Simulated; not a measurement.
# Reflectivity of SiO₂

Quartz (SiO₂), space group P3₁21 (No. 152), with a = 4.916 Å and c = 5.409 Å. The program computed the response with PBE, for independent particles, on a mesh of 6 × 6 × 4 k-points, with Gaussian lines of 0.25 eV full width. The curve follows from the dielectric function for the field along the optic axis.

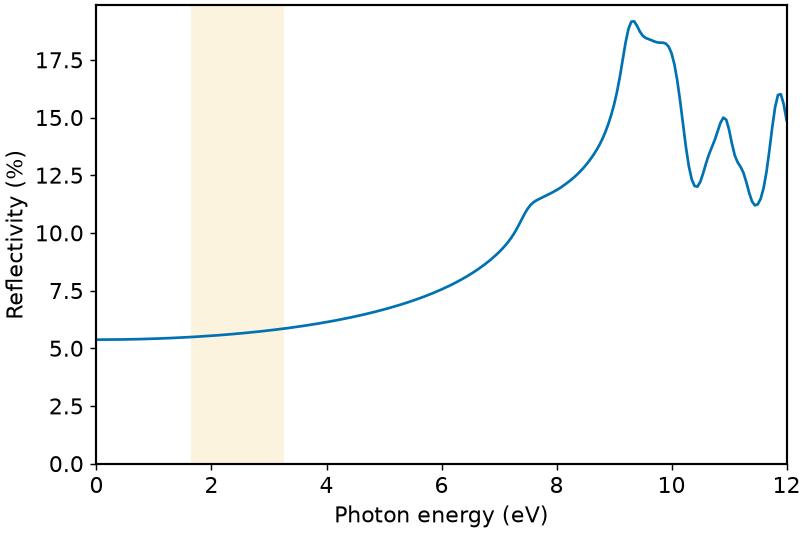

At normal incidence a surface in air reflects 5.6 % of light of 2.0 eV. In the range shown reflectivity peaks at 9.3 eV with 19 %. Visible light is shaded. All of it lies below the calculated gap, so a perfect crystal would be colourless at this level.

Weak waves in the curves can still stem from the k-mesh. Excitons, which would raise the index near the gap, are left out. Local fields are left out too. The smallest gap of all, 6.01 eV on the mesh, is indirect; the weak absorption that sets in there needs phonons and is missing here. Since PBE tends to underestimate gaps, a measured index is probably lower.

Measured cost: 45 s on 4 threads of Arm Neoverse V1, shared host (SCF and optical response, PBE, SiO2, 9 atoms, k-mesh 5×5×4, cutoff 420 eV, dense mesh 6×6×4).
